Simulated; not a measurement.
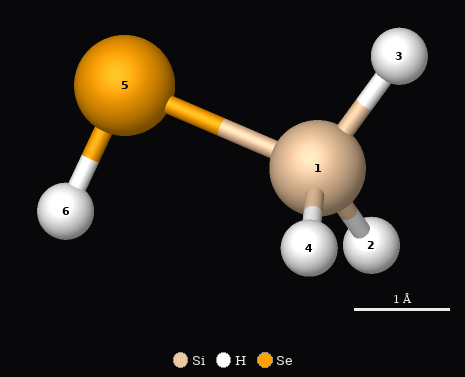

*The structure as given in the input (ball-and-stick view, seen at an oblique angle; atoms are numbered from 1 in the order of the input).*

Bond lengths as drawn: H–Se 1.47 Å, H–Si 1.48 Å and Se–Si 2.28 Å.

SiH$_{4}$Se: single-point calculation

- system: SiH$_{4}$Se
- method: RKS wB97M-V/def2-TZVPP

The geometry comes from this level: PBE0-D4/def2-TZVP.

### What the program printed
```
Functional definition: wB97M-V
  name "wB97M-V"
  cite "Mardirossian & Head-Gordon, J. Chem. Phys. 144, 214110 (2016) doi:10.1063/1.4952647"
  cite "Becke, J. Chem. Phys. 107, 8554 (1997) doi:10.1063/1.475007"
  cite "Vydrov & Van Voorhis, J. Chem. Phys. 133, 244103 (2010) doi:10.1063/1.3521275"
  # Of w^i u^j: cxij and so on, Table III.
  parameter omega = 0.3/bohr
  parameter cx = 0.15
  parameter cx01 = 1.007
  parameter cx10 = 0.259
  parameter css00 = 0.443
  parameter css04 = -1.437
  parameter css10 = -4.535
  parameter css20 = -3.390
  parameter css43 = 4.278
  parameter cos00 = 1.000
  parameter cos10 = 1.358
  parameter cos20 = 2.924
  parameter cos21 = -8.812
  parameter cos60 = -1.390
  parameter cos61 = 9.142
  parameter b = 6.0
  parameter c = 0.01
  gx(w, u) = 1 - cx + cx01*u + cx10*w
  gss(w, u) = css00 + css04*u^4 + css10*w + css20*w^2 + css43*w^4*u^3
  gos(w, u) = cos00 + cos10*w + (cos20 + cos21*u)*w^2 + (cos60 + cos61*u)*w^6
  exchange = spin_sum(e_x_unif_sr(omega)*gx(b97_w, b97_u_x)) + cx*exact_x_sr(omega) + exact_x_lr(omega)
  correlation = spin_sum(e_c_pw_mod_same_spin*gss(b97_w, b97_u_same))
      + integral(e_c_pw_mod_opposite_spin*gos(b97_w_opposite, b97_u_opposite)) + vv10(b, c)
922 factors; their error is unknown
196 factors; integrals over basis functions are off by at most 1.8e-5 eV
mean field evaluation 1: about -73287.9671 eV, gradient 9.9e0 eV
mean field evaluation 2: about -73288.2510 eV, gradient 3.5e0 eV
mean field evaluation 4: about -73288.2889 eV, gradient 4.6e-1 eV
mean field evaluation 8: about -73288.5332 eV, gradient 2.9e-1 eV
mean field evaluation 16: about -73288.5333 eV, gradient 1.9e-5 eV
mean field -73288.53326969 eV, -2693.3039209089 hartree, gradient 1.9e-5 eV, S^2 0.000000; 0 other end points of the search recorded, 0 dependent functions left out
reference -73288.53331346 eV, -2693.3039225174 hartree; 26, 26 occupied and 120, 120 virtual orbitals, 922 factors
Total energy: -73288.53331346 eV, -2693.3039225174 hartree
```

This output came from the following input.

### Input file
```yaml
crystal:
  periodic: [false, false, false]
  atoms:
    - {symbol: Si, position_ang: [-1.678296, 0.903449, -0.572816]}
    - {symbol: H, position_ang: [-1.360371, 0.248369, 0.720708]}
    - {symbol: H, position_ang: [-2.929798, 1.688818, -0.447721]}
    - {symbol: H, position_ang: [-1.833302, -0.137827, -1.618844]}
    - {symbol: Se, position_ang: [-0.089411, 2.430889, -1.152682]}
    - {symbol: H, position_ang: [0.966704, 1.414557, -1.251321]}
basis:
  gaussian: {orbitals: def2-TZVPP}
hamiltonian: {xc: {name: wB97M-V}}
```

Run as:
```bash
dft run in.yaml --threads 4 --pin off --events-out ev --progress --plain --max-ram 9574MiB
```

### Results in brief

```csv
quantity,value
outcome,converged
total energy,−73288.5333 eV
SCF solution under orbital rotations,stable
hardware,"4 threads of Arm Neoverse V1, 23 GiB of memory available, shared host"
wall time,3.5 s (CPU time 13 s)
peak memory,0.54 GiB
```
